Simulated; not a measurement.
## Run report: B₂SiH₄, single-point calculation

System: B₂SiH₄, multiplicity 9.
Method: UKS B3LYP-d3bjatm/6-31++G**.

Some settings of this run were made unusual or wrong on purpose. The geometry was changed on purpose from one at this level: PBE0-D4/def2-TZVP. Figures and captions count atoms from 1; the log counts them from 0 in places.

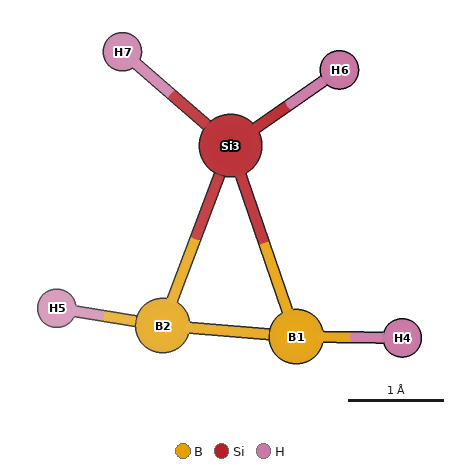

Fig. 1: The structure (ball-and-stick view, seen at a tilt; atoms are numbered from 1 in the order of the input). Bond lengths as drawn: B–B 1.55 Å, B–H 1.24 Å, B–Si 2.13 Å and H–Si 1.56 Å.

**The input**
```yaml
crystal:
  periodic: [false, false, false]
  atoms:
    - {symbol: B, position_ang: [-1.132499, -0.294630, -0.711111]}
    - {symbol: B, position_ang: [0.264513, -0.895176, -1.025816]}
    - {symbol: Si, position_ang: [0.340272, 0.428871, 0.639672]}
    - {symbol: H, position_ang: [-2.211317, 0.231538, -0.404523]}
    - {symbol: H, position_ang: [1.409559, -1.333437, -1.203058]}
    - {symbol: H, position_ang: [-0.440470, 1.395509, 1.578593]}
    - {symbol: H, position_ang: [1.834202, 0.395821, 1.078258]}
basis:
  gaussian: {orbitals: "6-31++G**"}
magnetization: {spin_polarized: true, initial_magnetization: 8}
hamiltonian: {xc: {name: B3LYP}, dispersion: d3bjatm}
output: {forces: true}
```

Run on 2 threads of Arm Neoverse V2, 23 GiB of memory available, shared host.

Launch command:
```bash
dft run in.yaml --threads 2 --pin off --events-out ev --progress --plain --max-ram 4352MiB
```

**What the program printed**
```
Functional definition: B3LYP
  name "B3LYP"
  cite "Stephens, Devlin, Chabalowski & Frisch, J. Phys. Chem. 98, 11623 (1994) doi:10.1021/j100096a001"
  cite "Becke, Phys. Rev. A 38, 3098 (1988) doi:10.1103/PhysRevA.38.3098"
  cite "Lee, Yang & Parr, Phys. Rev. B 37, 785 (1988) doi:10.1103/PhysRevB.37.785"
  cite "Vosko, Wilk & Nusair, Can. J. Phys. 58, 1200 (1980) doi:10.1139/p80-159"
  parameter a0 = 0.2
  parameter ax = 0.72
  parameter ac = 0.81
  exchange = (1 - a0 - ax)*slater_x + ax*b88_x + a0*exact_x
  correlation = (1 - ac)*vwn_rpa_c + ac*lyp_c
753 factors; integrals over basis functions are off by at most 9.7e-4 eV
mean field evaluation 1: about -9266.9449 eV, gradient 2.6e1 eV
mean field evaluation 2: about -9247.4258 eV, gradient 4.7e1 eV
mean field evaluation 4: about -9272.0588 eV, gradient 4.0e0 eV
mean field evaluation 8: about -9272.3895 eV, gradient 4.0e-1 eV
mean field evaluation 16: about -9272.3911 eV, gradient 3.8e-4 eV
mean field -9272.39111256 eV, -340.7540883341 hartree, gradient 4.9e-5 eV, S^2 20.008265; 2 other end points of the search recorded, 0 dependent functions left out
the calculation of the forces begins
reference -9272.39135415 eV, -340.7540972125 hartree; 18, 10 occupied and 67, 75 virtual orbitals, 753 factors
Total energy: -9272.61044834 eV, -340.7621487756 hartree
Atom 0 at    -1.132499    -0.294630    -0.711111 Å, force    -5.449136     1.765923     0.583052 eV/Å
Atom 1 at     0.264513    -0.895176    -1.025816 Å, force     4.807580    -2.575008    -1.783698 eV/Å
Atom 2 at     0.340272     0.428871     0.639672 Å, force    -1.081821    -1.399626    -2.069366 eV/Å
Atom 3 at    -2.211317     0.231538    -0.404523 Å, force    -0.483762    -0.127050    -0.346541 eV/Å
Atom 4 at     1.409559    -1.333437    -1.203058 Å, force     0.088974    -0.400507    -0.429741 eV/Å
Atom 5 at    -0.440470     1.395509     1.578593 Å, force    -0.905680     2.214711     2.451057 eV/Å
Atom 6 at     1.834202     0.395821     1.078258 Å, force     3.023844     0.521557     1.595238 eV/Å
Dipole moment:     0.066433     0.092034     0.134568 e Å
```

**Outcome**

- outcome: converged
- total energy: −9272.6104 eV
- mean-field energy: −9272.3914 eV
- dispersion energy: −0.2191 eV
- ⟨S²⟩: 20.008
- SCF solution under orbital rotations: stable
- largest force (length of the vector): 5.758 eV/Å
- dipole moment: 0.85 D
- wall time: 2.2 s (CPU time 4.2 s)
- peak memory: 0.32 GiB

This input holds a deliberate fault: spin. The program still converged; that alone doesn't make its numbers results for the intended system.
